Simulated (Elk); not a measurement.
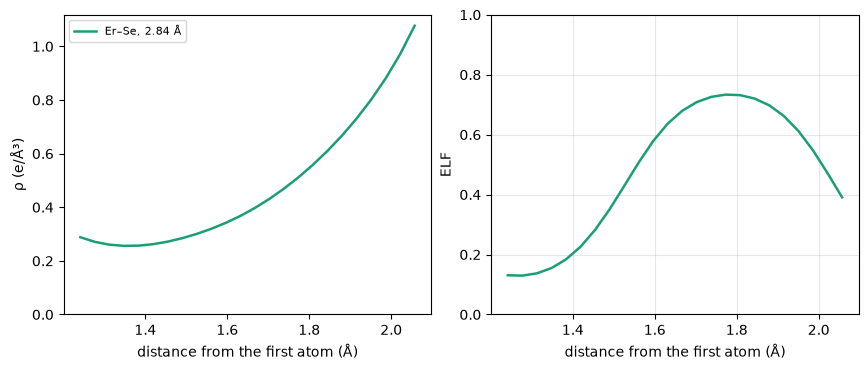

ErSe. Total electron density and electron localisation function along straight lines between neighbouring atoms. The curves leave out the atomic cores.

Space group Fm-3m; a structure from a database of computed crystals, not necessarily the ambient phase; the SCF solution may not be the lowest one; no Hubbard U on the f states and no spin–orbit coupling; spin-polarised.

Method: Kohn-Sham DFT of a periodic cell, PBE, APW+lo converged in Elk.

> What can be read from the curves?

Er–Se (2.84 Å): the density is about 0.26 e/Å³ at the midpoint; the ELF peaks at about 0.75 in the valence shell of Se, 1.1 Å from its nucleus, and is about 0.25 at the midpoint (no localised pair shows between them).

Timing: the PBE single point behind this (2 atoms in its input) needed 1.9 min of wall time on 4 threads of Intel Xeon Platinum 8488C (Sapphire Rapids). The command was `OMP_NUM_THREADS=4 elk`. The host was shared with other jobs.
